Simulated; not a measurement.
## I_N in GaN (F-43m): charge-transition levels and formation energies

Wanted: the transition levels of a substitutional impurity in GaN (F-43m), from a cell of 54 host atoms with 1 N taken out and 1 I put in.

Method: place-levels on r2SCAN runs: charge-transition levels and formation energies with image-charge correction and potential alignment at the atomic sites; PAW set soft_1.

## 1. The starting structure

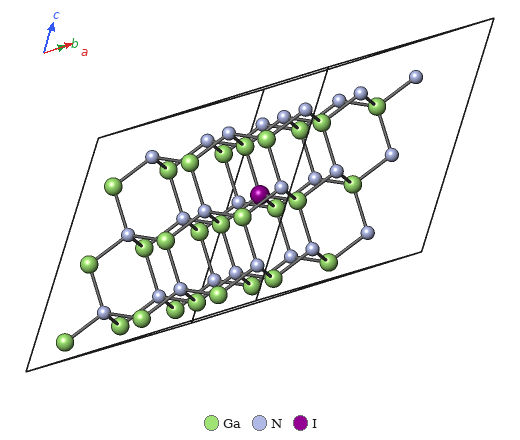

The starting structure, seen slightly off an axis (gallium green, nitrogen light blue, iodine purple).

The cell holds 54 atoms: 27 Ga, 26 N and 1 I. Cell: a = 9.542 Å, b = 9.542 Å, c = 9.542 Å, α = 60.0°, β = 60.0°, γ = 60.0°. It derives from GaN (space group F-43m). Nearest the centre at fractional (0.417, 0.417, 0.417): I28 at 0.00 Å, Ga29 at 1.95 Å, Ga45 at 1.95 Å, Ga33 at 1.95 Å, Ga27 at 1.95 Å, N46 at 3.18 Å, N34 at 3.18 Å, N16 at 3.18 Å.

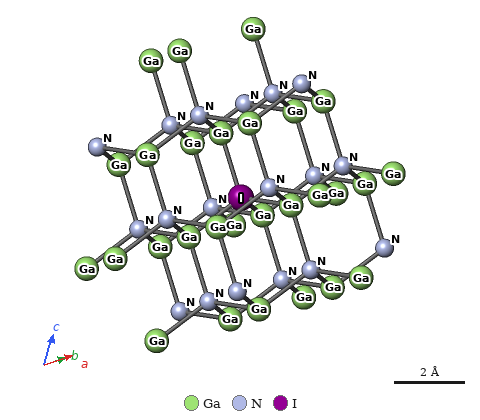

The atoms within 5 Å of the centre.

As a file:

```xyz
54
Lattice="0.0000 6.7473 6.7473 6.7473 0.0000 6.7473 6.7473 6.7473 0.0000" Properties=species:S:1:pos:R:3 pbc="T T T"
Ga    0.0000    0.0000    0.0000
N     1.1245    1.1245    1.1245
Ga    2.2491    2.2491    0.0000
N     3.3736    3.3736    1.1245
Ga    4.4982    4.4982    0.0000
N     5.6227    5.6227    1.1245
Ga    2.2491    0.0000    2.2491
N     3.3736    1.1245    3.3736
Ga    4.4982    2.2491    2.2491
N     5.6227    3.3736    3.3736
Ga    6.7473    4.4982    2.2491
N     7.8718    5.6227    3.3736
Ga    4.4982    0.0000    4.4982
N     5.6227    1.1245    5.6227
Ga    6.7473    2.2491    4.4982
N     7.8718    3.3736    5.6227
Ga    8.9964    4.4982    4.4982
N    10.1209    5.6227    5.6227
Ga    0.0000    2.2491    2.2491
N     1.1245    3.3736    3.3736
Ga    2.2491    4.4982    2.2491
N     3.3736    5.6227    3.3736
Ga    4.4982    6.7473    2.2491
N     5.6227    7.8718    3.3736
Ga    2.2491    2.2491    4.4982
N     3.3736    3.3736    5.6227
Ga    4.4982    4.4982    4.4982
I     5.6227    5.6227    5.6227
Ga    6.7473    6.7473    4.4982
N     7.8718    7.8718    5.6227
Ga    4.4982    2.2491    6.7473
N     5.6227    3.3736    7.8718
Ga    6.7473    4.4982    6.7473
N     7.8718    5.6227    7.8718
Ga    8.9964    6.7473    6.7473
N    10.1209    7.8718    7.8718
Ga    0.0000    4.4982    4.4982
N     1.1245    5.6227    5.6227
Ga    2.2491    6.7473    4.4982
N     3.3736    7.8718    5.6227
Ga    4.4982    8.9964    4.4982
N     5.6227   10.1209    5.6227
Ga    2.2491    4.4982    6.7473
N     3.3736    5.6227    7.8718
Ga    4.4982    6.7473    6.7473
N     5.6227    7.8718    7.8718
Ga    6.7473    8.9964    6.7473
N     7.8718   10.1209    7.8718
Ga    4.4982    4.4982    8.9964
N     5.6227    5.6227   10.1209
Ga    6.7473    6.7473    8.9964
N     7.8718    7.8718   10.1209
Ga    8.9964    8.9964    8.9964
N    10.1209   10.1209   10.1209
```

Known beforehand: the electronic dielectric constant, 6.00, and the static one, 10.56, computed on the host (DFPT, PBEsol, on the r2SCAN cell), and a cell off the functional's own equilibrium shifts the ionic part.

The cell's shortest repeat is 9.5 Å.

## 2. Charge states

A transition level is the Fermi level at which two charge states cost the same, so each charge needs its own total energy, at its own relaxed structure.

Each atom starts 0.05 Å or so off its site in a random direction: a symmetric start keeps its symmetry, and would miss off-centre moves and Jahn–Teller distortions. Forces are taken on a 2×2×2 shifted mesh. The cell holds 1 electron more than the neutral one, with a uniform background that keeps it neutral on the whole. The electron count is odd, so at least one spin is unpaired; this run locks the moment at 1 μB.

The sampling was tested on the host first: at the k-points planned (1x1x1 shifted 0.25 0.25 0.25) its energy lies 0.067 eV an atom from the dense-mesh value, so the final energies take a denser sampling.

One of the inputs; charge, spin and start change from state to state.

Contents of qm1_M1.relax/input.yaml:

```yaml
crystal:
  lattice:
    - [0.0, 6.74729083, 6.74729083]
    - [6.74729083, 0.0, 6.74729083]
    - [6.74729083, 6.74729083, 0.0]
  atoms:
    - { symbol: Ga, position: [0.0, 0.0, 0.0] }
    - { symbol: "N", position: [0.08333333, 0.08333333, 0.08333333] }
    - { symbol: Ga, position: [0.0, 0.0, 0.33333333] }
    - { symbol: "N", position: [0.08333333, 0.08333333, 0.41666667] }
    - { symbol: Ga, position: [0.0, 0.0, 0.66666667] }
    - { symbol: "N", position: [0.08333333, 0.08333333, 0.75] }
    - { symbol: Ga, position: [0.0, 0.33333333, 0.0] }
    - { symbol: "N", position: [0.08333333, 0.41666667, 0.08333333] }
    - { symbol: Ga, position: [0.0, 0.33333333, 0.33333333] }
    - { symbol: "N", position: [0.08333333, 0.41666667, 0.41666667] }
    - { symbol: Ga, position: [0.0, 0.33333333, 0.66666667] }
    - { symbol: "N", position: [0.08333333, 0.41666667, 0.75] }
    - { symbol: Ga, position: [0.0, 0.66666667, 0.0] }
    - { symbol: "N", position: [0.08333333, 0.75, 0.08333333] }
    - { symbol: Ga, position: [0.0, 0.66666667, 0.33333333] }
    - { symbol: "N", position: [0.08333333, 0.75, 0.41666667] }
    - { symbol: Ga, position: [0.0, 0.66666667, 0.66666667] }
    - { symbol: "N", position: [0.08333333, 0.75, 0.75] }
    - { symbol: Ga, position: [0.33333333, 0.0, 0.0] }
    - { symbol: "N", position: [0.41666667, 0.08333333, 0.08333333] }
    - { symbol: Ga, position: [0.33333333, 0.0, 0.33333333] }
    - { symbol: "N", position: [0.41666667, 0.08333333, 0.41666667] }
    - { symbol: Ga, position: [0.33333333, 0.0, 0.66666667] }
    - { symbol: "N", position: [0.41666667, 0.08333333, 0.75] }
    - { symbol: Ga, position: [0.33333333, 0.33333333, 0.0] }
    - { symbol: "N", position: [0.41666667, 0.41666667, 0.08333333] }
    - { symbol: Ga, position: [0.33333333, 0.33333333, 0.33333333] }
    - { symbol: I, position: [0.41666667, 0.41666667, 0.41666667] }
    - { symbol: Ga, position: [0.33333333, 0.33333333, 0.66666667] }
    - { symbol: "N", position: [0.41666667, 0.41666667, 0.75] }
    - { symbol: Ga, position: [0.33333333, 0.66666667, 0.0] }
    - { symbol: "N", position: [0.41666667, 0.75, 0.08333333] }
    - { symbol: Ga, position: [0.33333333, 0.66666667, 0.33333333] }
    - { symbol: "N", position: [0.41666667, 0.75, 0.41666667] }
    - { symbol: Ga, position: [0.33333333, 0.66666667, 0.66666667] }
    - { symbol: "N", position: [0.41666667, 0.75, 0.75] }
    - { symbol: Ga, position: [0.66666667, 0.0, 0.0] }
    - { symbol: "N", position: [0.75, 0.08333333, 0.08333333] }
    - { symbol: Ga, position: [0.66666667, 0.0, 0.33333333] }
    - { symbol: "N", position: [0.75, 0.08333333, 0.41666667] }
    - { symbol: Ga, position: [0.66666667, 0.0, 0.66666667] }
    - { symbol: "N", position: [0.75, 0.08333333, 0.75] }
    - { symbol: Ga, position: [0.66666667, 0.33333333, 0.0] }
    - { symbol: "N", position: [0.75, 0.41666667, 0.08333333] }
    - { symbol: Ga, position: [0.66666667, 0.33333333, 0.33333333] }
    - { symbol: "N", position: [0.75, 0.41666667, 0.41666667] }
    - { symbol: Ga, position: [0.66666667, 0.33333333, 0.66666667] }
    - { symbol: "N", position: [0.75, 0.41666667, 0.75] }
    - { symbol: Ga, position: [0.66666667, 0.66666667, 0.0] }
    - { symbol: "N", position: [0.75, 0.75, 0.08333333] }
    - { symbol: Ga, position: [0.66666667, 0.66666667, 0.33333333] }
    - { symbol: "N", position: [0.75, 0.75, 0.41666667] }
    - { symbol: Ga, position: [0.66666667, 0.66666667, 0.66666667] }
    - { symbol: "N", position: [0.75, 0.75, 0.75] }
  host:
    repeats: [3, 3, 3]
    atoms:
      - { symbol: Ga, position: [0.0, 0.0, 0.0] }
      - { symbol: "N", position: [0.25, 0.25, 0.25] }
total_charge: -1
basis:
  ecutwfc: 500
  xc_grid: 2
hamiltonian:
  xc: r2scan
  pseudopotentials: { kind: paw, paw: { folder: soft_1 } }
kpoints:
  mp_grid: { grid: [2, 2, 2], shift: [0.5, 0.5, 0.5] }
magnetization:
  spin_polarized: true
  initial_magnetization: 1
  spin_locking: { lock_magnetization: hard }
scf:
  occupations: { method: fixed }
  max_iter: 80
output:
  forces: true
  charged_corrections:
    epsilon: 6.0
    static_epsilon: 10.56
    defect_position: [0.416667, 0.416667, 0.416667]
relax:
  f_tol: 0.02
  max_steps: 80
  random_displacement: { amplitude: 0.05, seed: 4697 }
checkpoint:
  write: "../qm1_M1.relax.run"
  compress: false
  write_wavefunctions: true
  write_every: 100000
```

On the command line:

```sh
$ dft run input.yaml --threads 4 --pin off --max-ram 15073MiB --backend cpu --events-out ev --progress --plain --runs-dir out
```

The run of this state that the levels use, under r2SCAN:

Contents of qm1_M1.point/input.yaml:

```yaml
crystal:
  checkpoint: "../qm1_M1.relax.run"
  host: checkpoint
total_charge: -1
basis:
  ecutwfc: 500
  xc_grid: 2
hamiltonian:
  xc: r2scan
  pseudopotentials: { kind: paw, paw: { folder: soft_1 } }
kpoints:
  mp_grid: { grid: [2, 2, 2], shift: [0.5, 0.5, 0.5] }
magnetization:
  spin_polarized: true
  initial_magnetization: 1
  spin_locking: { lock_magnetization: hard }
scf:
  occupations: { method: fixed }
  max_iter: 80
output:
  forces: true
  eigenvalues: true
  charged_corrections:
    epsilon: 6.0
    static_epsilon: 10.56
    defect_position: [0.416667, 0.416667, 0.416667]
  eigenstates: { localisation: true }
  populations: true
  efg: {}
checkpoint:
  read: "../qm1_M1.relax.run"
  write: "../qm1_M1.point.run"
  compress: false
  write_wavefunctions: false
  write_every: 100000
```

Relaxations under r2SCAN at a 2×2×2 shifted mesh; times on 4 threads of Arm Neoverse V2, shared host:

```tsv
charge	moment (μB)	occupations	outcome	steps	largest displacement against the far atoms (Å)	time
−1	1	fixed	converged	17	0.79	33 min
0	0	fixed	converged	18	0.80	13 min
+1	1	fixed	converged	16	0.70	29 min
+2	0	fixed	converged	6	0.50	5.2 min
0	2	fixed	converged	13	0.69	26 min
```

Single points under r2SCAN at a 2×2×2 shifted mesh; times on 4 threads of Arm Neoverse V2, shared host:

```tsv
charge	moment (μB)	occupations	outcome	time
−1	1	fixed	converged	1.7 min
0	0	fixed	converged	47 s
+1	1	fixed	converged	1.7 min
+2	0	fixed	converged	41 s
0	2	fixed	converged	1.9 min
```

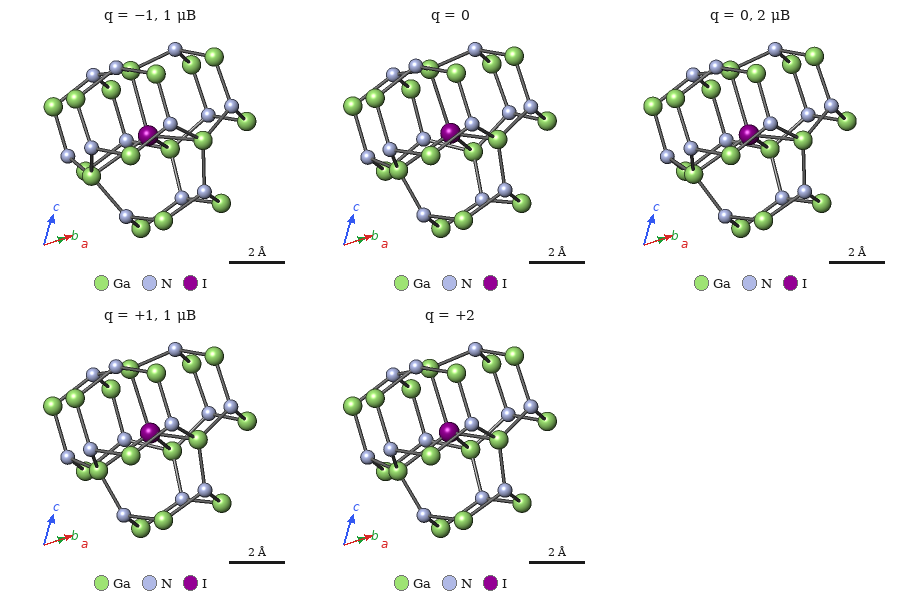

The structures near the centre after relaxation with r2SCAN, by charge.

Distances (Å) from I28 to the nearest atoms after relaxation with r2SCAN:

```tsv
charge	moment (μB)	1.	2.	3.	4.	5.	6.
−1	1	Ga 2.48	Ga 2.48	Ga 2.58	Ga 2.63	N 3.11	N 3.11
0	0	Ga 2.47	Ga 2.47	Ga 2.47	Ga 2.60	N 3.10	N 3.11
0	2	Ga 2.47	Ga 2.47	Ga 2.56	Ga 2.56	N 3.14	N 3.14
+1	1	Ga 2.46	Ga 2.46	Ga 2.46	Ga 2.53	N 3.15	N 3.15
+2	0	Ga 2.44	Ga 2.45	Ga 2.45	Ga 2.45	N 3.23	N 3.23
```

(Continued in part 2 of 2.)

[Logs are printed without paths, hosts, clocks, repeated set-up lines and the standing remarks that a program may print on its own settings, such as how far it seeks lower states.]

[Hosts, paths, dates, database ids (printed as entryN), source tags and the programs' standing remarks are cut or masked in the printed files.]

[Where a table of states has a column of steps, it counts the stored structures, which are thinned; the runs took as many ionic steps or more.]

[A defect's name tells the site on which it was built; relaxed atoms can leave that site.]

[For some hosts the program warned that the k-mesh of the response run may be too coarse for force constants and the static dielectric constant; such warnings are not shown here.]
